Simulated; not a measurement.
Geometry relaxation of CH3AlF2O

CH3AlF2O, computed with RKS PBE0-D4/def2-TZVP.

Figures and captions count atoms from 1; the log counts them from 0 in places.

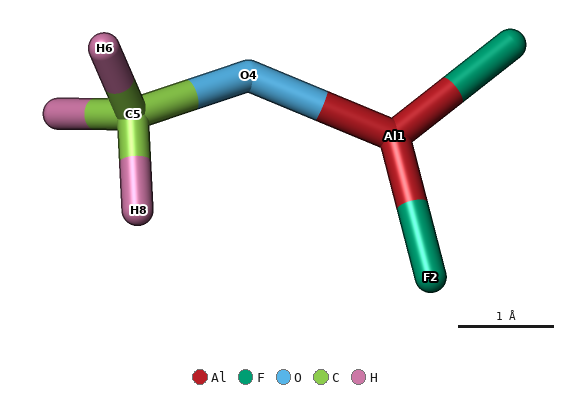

*The starting structure (stick view, seen at a tilt; atoms are numbered from 1 in the order of the input). Sticks mark near contacts.*

Bond lengths as drawn: Al–F 1.64 Å, Al–O 1.67 Å, C–H 1.09 to 1.10 Å and C–O 1.40 Å.

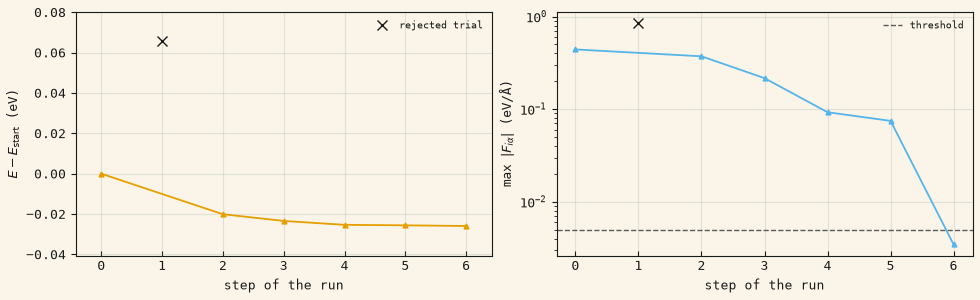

*Progress of the relaxation, step by step (the first geometry is step 0 here and step 1 in the log).*

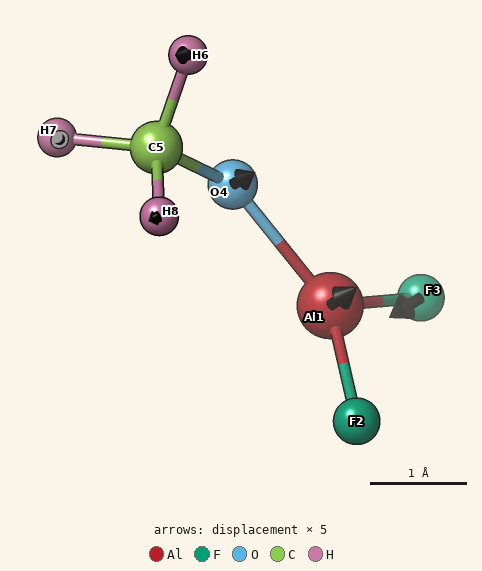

*The starting structure with the displacements as black arrows, magnified 5 times (ball-and-stick view, seen at a tilt). The two geometries are laid on each other by the best rigid fit.*

The largest move after the best rigid fit is that of F3, 0.090 Å. By element the largest moves are F 0.090 Å, Al 0.079 Å, O 0.061 Å, H 0.044 Å, C 0.002 Å. Among the contacts that change: Al1–O4 1.668 → 1.662 Å, Al1–F2 1.643 → 1.639 Å, Al1–F3 1.638 → 1.634 Å. Over 6 geometry steps the energy falls by 0.026 eV. The largest force component goes from 0.44 to 0.0035 eV/Å. The line search rejected the trial step at point 1 (counted from 0) and went back. (Atoms are counted from 1 in the order of the input.)

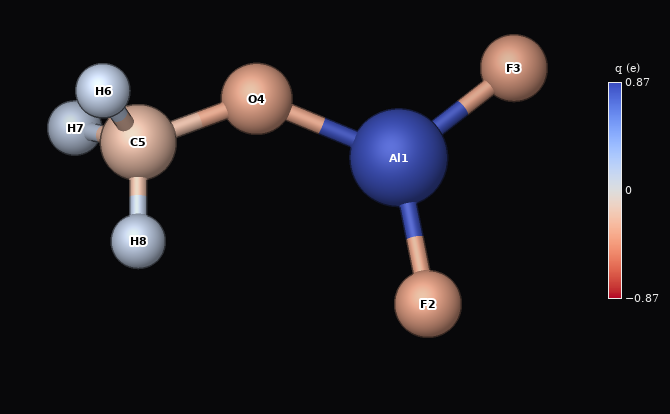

*Mulliken charges, as the colour of each atom (ball-and-stick view, seen at a tilt; atoms are numbered from 1 in the order of the input).*

By element: Al +0.82, F −0.34 to −0.33, O −0.32, C −0.21 and H +0.12 e.

The input that produced these results follows, with the program's output.

**The input**
```yaml
crystal:
  periodic: [false, false, false]
  atoms:
    - {symbol: Al, position_ang: [-1.183014, 0.382742, -0.241188]}
    - {symbol: F, position_ang: [-1.460913, -0.371462, -1.674333]}
    - {symbol: F, position_ang: [-2.442608, 1.131513, 0.491553]}
    - {symbol: O, position_ang: [0.362671, 0.625242, 0.336761]}
    - {symbol: C, position_ang: [1.664089, 0.334361, -0.088695]}
    - {symbol: H, position_ang: [2.230175, 1.262020, -0.216143]}
    - {symbol: H, position_ang: [2.175927, -0.272313, 0.664977]}
    - {symbol: H, position_ang: [1.682871, -0.211382, -1.038765]}
basis:
  gaussian: {orbitals: def2-TZVP}
hamiltonian: {xc: pbe0, dispersion: d4}
relax: {f_tol: 0.005, max_steps: 200}
```

Launch command:
```bash
dft run in.yaml --threads 4 --pin off --events-out ev --progress --plain --max-ram 9574MiB
```

**What the program printed**
```
Functional definition: PBE0
  name "PBE0"
  cite "Adamo & Barone, J. Chem. Phys. 110, 6158 (1999) doi:10.1063/1.478522"
  cite "Perdew, Burke & Ernzerhof, Phys. Rev. Lett. 77, 3865 (1996) doi:10.1103/PhysRevLett.77.3865"
  parent pbe
  parameter a = 0.25
  parameter kappa = 0.804
  parameter beta = 0.06672455060314922
  exchange = (1 - a)*pbe_x(kappa = kappa, mu = beta*pi^2/3) + a*exact_x
  correlation = pbe_c(beta = beta)
1054 factors; their error is unknown
mean field evaluation 1: about -15152.4053 eV, gradient 7.3e1 eV
mean field evaluation 2: about -15138.9786 eV, gradient 1.2e2 eV
mean field evaluation 4: about -15160.9832 eV, gradient 5.4e0 eV
mean field evaluation 8: about -15161.0600 eV, gradient 3.0e-1 eV
mean field evaluation 16: about -15161.0601 eV, gradient 1.4e-5 eV
mean field -15161.06007455 eV, -557.1586812040 hartree, gradient 1.4e-5 eV, S^2 0.000000; 0 other end points of the search recorded, 0 dependent functions left out
the calculation of the forces begins
reference -15161.06010790 eV, -557.1586824295 hartree; 24, 24 occupied and 155, 155 virtual orbitals, 1054 factors
relax step   1: F+E_penalty+E_count = -15161.16667998 eV  Δ(F+E_penalty+E_count) = +0.000e0 eV  max|allowed force component| = 4.414e-1 eV/Å  Δτ_max = 0.0000 Å  (27 SCF iters, accepted)
these checks for a lower state are left out or cut short: starts, cluster_reference, orbital_swaps, neighbouring_geometries, increment
1054 factors; their error is unknown
mean field -15160.99478549 eV, -557.1562818753 hartree, gradient 1.2e-5 eV, S^2 0.000000; 0 other end points of the search recorded, 0 dependent functions left out
the calculation of the forces begins
reference -15160.99481876 eV, -557.1562830979 hartree; 24, 24 occupied and 155, 155 virtual orbitals, 1054 factors
relax step   2: F+E_penalty+E_count = -15161.10101660 eV  Δ(F+E_penalty+E_count) = +6.566e-2 eV  max|allowed force component| = 8.577e-1 eV/Å  Δτ_max = 0.1943 Å  (36 SCF iters, rejected (line search))
these checks for a lower state are left out or cut short: starts, cluster_reference, orbital_swaps, neighbouring_geometries, increment
1054 factors; their error is unknown
mean field -15161.08013638 eV, -557.1594184626 hartree, gradient 2.1e-5 eV, S^2 0.000000; 0 other end points of the search recorded, 0 dependent functions left out
the calculation of the forces begins
reference -15161.08016957 eV, -557.1594196826 hartree; 24, 24 occupied and 155, 155 virtual orbitals, 1054 factors
relax step   3: F+E_penalty+E_count = -15161.18675482 eV  Δ(F+E_penalty+E_count) = -2.007e-2 eV  max|allowed force component| = 3.723e-1 eV/Å  Δτ_max = 0.0870 Å  (30 SCF iters, accepted)
these checks for a lower state are left out or cut short: starts, cluster_reference, orbital_swaps, neighbouring_geometries, increment
1054 factors; their error is unknown
mean field evaluation 32: about -15161.0363 eV, gradient 2.1e0 eV
mean field -15161.08341095 eV, -557.1595388010 hartree, gradient 1.2e-5 eV, S^2 0.000000; 0 other end points of the search recorded, 0 dependent functions left out
the calculation of the forces begins
reference -15161.08344413 eV, -557.1595400205 hartree; 24, 24 occupied and 155, 155 virtual orbitals, 1054 factors
relax step   4: F+E_penalty+E_count = -15161.19007904 eV  Δ(F+E_penalty+E_count) = -3.324e-3 eV  max|allowed force component| = 2.161e-1 eV/Å  Δτ_max = 0.0357 Å  (31 SCF iters, accepted)
these checks for a lower state are left out or cut short: starts, cluster_reference, orbital_swaps, neighbouring_geometries, increment
1054 factors; their error is unknown
mean field -15161.08537245 eV, -557.1596108847 hartree, gradient 1.0e-5 eV, S^2 0.000000; 0 other end points of the search recorded, 0 dependent functions left out
the calculation of the forces begins
reference -15161.08540568 eV, -557.1596121058 hartree; 24, 24 occupied and 155, 155 virtual orbitals, 1054 factors
relax step   5: F+E_penalty+E_count = -15161.19200992 eV  Δ(F+E_penalty+E_count) = -1.931e-3 eV  max|allowed force component| = 9.263e-2 eV/Å  Δτ_max = 0.0208 Å  (31 SCF iters, accepted)
these checks for a lower state are left out or cut short: starts, cluster_reference, orbital_swaps, neighbouring_geometries, increment
1054 factors; their error is unknown
mean field -15161.08561932 eV, -557.1596199569 hartree, gradient 1.1e-5 eV, S^2 0.000000; 0 other end points of the search recorded, 0 dependent functions left out
the calculation of the forces begins
reference -15161.08565258 eV, -557.1596211795 hartree; 24, 24 occupied and 155, 155 virtual orbitals, 1054 factors
relax step   6: F+E_penalty+E_count = -15161.19225035 eV  Δ(F+E_penalty+E_count) = -2.404e-4 eV  max|allowed force component| = 7.470e-2 eV/Å  Δτ_max = 0.0087 Å  (31 SCF iters, accepted)
these checks for a lower state are left out or cut short: starts, cluster_reference, orbital_swaps, neighbouring_geometries, increment
1054 factors; their error is unknown
mean field -15161.08596938 eV, -557.1596328217 hartree, gradient 1.1e-5 eV, S^2 0.000000; 0 other end points of the search recorded, 0 dependent functions left out
the calculation of the forces begins
reference -15161.08600275 eV, -557.1596340477 hartree; 24, 24 occupied and 155, 155 virtual orbitals, 1054 factors
relax step   7: F+E_penalty+E_count = -15161.19259094 eV  Δ(F+E_penalty+E_count) = -3.406e-4 eV  max|allowed force component| = 3.452e-3 eV/Å  Δτ_max = 0.0208 Å  (31 SCF iters, accepted)
1054 factors; their error is unknown
mean field evaluation 64: about -15161.0860 eV, gradient 2.7e-3 eV
mean field -15161.08596938 eV, -557.1596328217 hartree, gradient 1.1e-5 eV, S^2 0.000000; 1 other end points of the search recorded, 0 dependent functions left out
the calculation of the forces begins
reference -15161.08600275 eV, -557.1596340477 hartree; 24, 24 occupied and 155, 155 virtual orbitals, 1054 factors
Total energy: -15161.19262430 eV, -557.1635523176 hartree
Atom 0 at    -1.174348     0.448620    -0.283228 Å, force     0.002292     0.000081     0.000464 eV/Å
Atom 1 at    -1.464607    -0.371521    -1.671696 Å, force    -0.001146     0.000177    -0.000245 eV/Å
Atom 2 at    -2.448420     1.056051     0.539866 Å, force     0.000107    -0.000707     0.000210 eV/Å
Atom 3 at     0.364316     0.675265     0.301358 Å, force    -0.001937     0.000362    -0.001860 eV/Å
Atom 4 at     1.666053     0.333998    -0.090109 Å, force    -0.000402     0.002118     0.003452 eV/Å
Atom 5 at     2.260518     1.242145    -0.224917 Å, force     0.001200     0.000187     0.000154 eV/Å
Atom 6 at     2.139134    -0.270112     0.689322 Å, force     0.000451    -0.000211     0.000764 eV/Å
Atom 7 at     1.686552    -0.233725    -1.026429 Å, force    -0.000564    -0.002008    -0.002941 eV/Å
Dipole moment:     0.430729    -0.053913    -0.031072 e Å
```

**Trajectory as extended XYZ (Å, eV, eV/Å), 7 frames, from step=1 to step=7**
```
8
Properties=species:S:1:pos:R:3:forces:R:3 step=1 energy=-15161.16668
Al   -1.1830    0.3827   -0.2412    0.1150   0.4414  -0.2678
F    -1.4609   -0.3715   -1.6743    0.0032  -0.0770   0.2039
F    -2.4426    1.1315    0.4916    0.0816  -0.2120   0.0413
O     0.3627    0.6252    0.3368   -0.2284  -0.0921   0.0261
C     1.6641    0.3344   -0.0887    0.0789  -0.0844  -0.0125
H     2.2302    1.2620   -0.2161   -0.0315   0.0101   0.0082
H     2.1759   -0.2723    0.6650   -0.0163   0.0078  -0.0089
H     1.6829   -0.2114   -1.0388   -0.0026   0.0062   0.0098
8
Properties=species:S:1:pos:R:3:forces:R:3 step=2 energy=-15161.10102 accepted=F
Al   -1.1626    0.5464   -0.3440   -0.7222  -0.8577   0.4589
F    -1.4856   -0.4459   -1.6408    0.1945   0.6640   0.4063
F    -2.4744    1.0358    0.5596    0.7558  -0.0231  -0.6141
O     0.3712    0.6807    0.3020   -0.2220   0.1573  -0.1981
C     1.6723    0.3321   -0.0870    0.0727   0.0918  -0.0688
H     2.2785    1.2385   -0.1899    0.0087  -0.0513   0.0086
H     2.1360   -0.3025    0.6761   -0.0880   0.0376  -0.0188
H     1.6939   -0.2044   -1.0420    0.0005  -0.0186   0.0260
8
Properties=species:S:1:pos:R:3:forces:R:3 step=3 energy=-15161.18676
Al   -1.1594    0.4534   -0.2862   -0.3723  -0.0445   0.0183
F    -1.4454   -0.3901   -1.6651    0.0402   0.0665   0.0597
F    -2.4465    1.0656    0.5242    0.1297  -0.0468  -0.0942
O     0.3648    0.6690    0.3240    0.1896   0.1047   0.1311
C     1.6648    0.3364   -0.0858   -0.1441  -0.0163  -0.0662
H     2.2593    1.2447   -0.2219   -0.0206  -0.0129   0.0055
H     2.1494   -0.2826    0.6739   -0.0091   0.0002   0.0076
H     1.6422   -0.2156   -1.0288    0.1865  -0.0509  -0.0618
8
Properties=species:S:1:pos:R:3:forces:R:3 step=4 energy=-15161.19008
Al   -1.1574    0.4570   -0.2772   -0.2161  -0.0202   0.0072
F    -1.4158   -0.3702   -1.6651   -0.0085  -0.0277  -0.0710
F    -2.4499    1.0458    0.5289   -0.0243   0.0205   0.0085
O     0.3658    0.6909    0.3311    0.1060   0.0304   0.0353
C     1.6517    0.3331   -0.0926    0.1590   0.0608   0.1141
H     2.2538    1.2359   -0.2415   -0.0036  -0.0497   0.0143
H     2.1337   -0.2783    0.6773    0.0092   0.0304  -0.0318
H     1.6474   -0.2336   -1.0269   -0.0217  -0.0446  -0.0766
8
Properties=species:S:1:pos:R:3:forces:R:3 step=5 energy=-15161.19201
Al   -1.1658    0.4490   -0.2766   -0.0926   0.0199   0.0083
F    -1.4358   -0.3753   -1.6671    0.0062   0.0036   0.0085
F    -2.4530    1.0604    0.5256    0.0360  -0.0206  -0.0173
O     0.3653    0.6780    0.3277    0.0367   0.0001  -0.0101
C     1.6591    0.3338   -0.0905    0.0244   0.0103   0.0290
H     2.2555    1.2402   -0.2316   -0.0098  -0.0064   0.0032
H     2.1447   -0.2769    0.6764   -0.0072   0.0050  -0.0037
H     1.6592   -0.2285   -1.0297    0.0064  -0.0119  -0.0177
8
Properties=species:S:1:pos:R:3:forces:R:3 step=6 energy=-15161.19225
Al   -1.1678    0.4488   -0.2781   -0.0747   0.0148   0.0012
F    -1.4441   -0.3732   -1.6685    0.0060   0.0002   0.0041
F    -2.4518    1.0583    0.5295    0.0244  -0.0131  -0.0086
O     0.3653    0.6777    0.3203    0.0189  -0.0003  -0.0051
C     1.6608    0.3337   -0.0904    0.0361   0.0165   0.0313
H     2.2566    1.2406   -0.2306   -0.0054  -0.0079   0.0041
H     2.1429   -0.2747    0.6803   -0.0038   0.0053  -0.0028
H     1.6673   -0.2305   -1.0282   -0.0016  -0.0156  -0.0243
8
Properties=species:S:1:pos:R:3:forces:R:3 step=7 energy=-15161.19259
Al   -1.1743    0.4486   -0.2832    0.0023   0.0001   0.0005
F    -1.4646   -0.3715   -1.6717   -0.0011   0.0002  -0.0002
F    -2.4484    1.0561    0.5399    0.0001  -0.0007   0.0002
O     0.3643    0.6753    0.3014   -0.0019   0.0004  -0.0019
C     1.6661    0.3340   -0.0901   -0.0004   0.0021   0.0035
H     2.2605    1.2421   -0.2249    0.0012   0.0002   0.0002
H     2.1391   -0.2701    0.6893    0.0005  -0.0002   0.0008
H     1.6866   -0.2337   -1.0264   -0.0006  -0.0020  -0.0029
```

**Key numbers**

| quantity | value |
| --- | --- |
| outcome | converged |
| total energy | −15161.1926 eV |
| mean-field energy | −15161.0860 eV |
| dispersion energy | −0.1066 eV |
| SCF solution under orbital rotations | stable |
| largest force (length of the vector) at the end | 0.004 eV/Å |
| dipole moment | 2.09 D |
| hardware | 4 threads of Arm Neoverse N1, 23 GiB of memory available, shared host |
| wall time | 27 s (CPU time 100 s) |
| peak memory | 0.53 GiB |
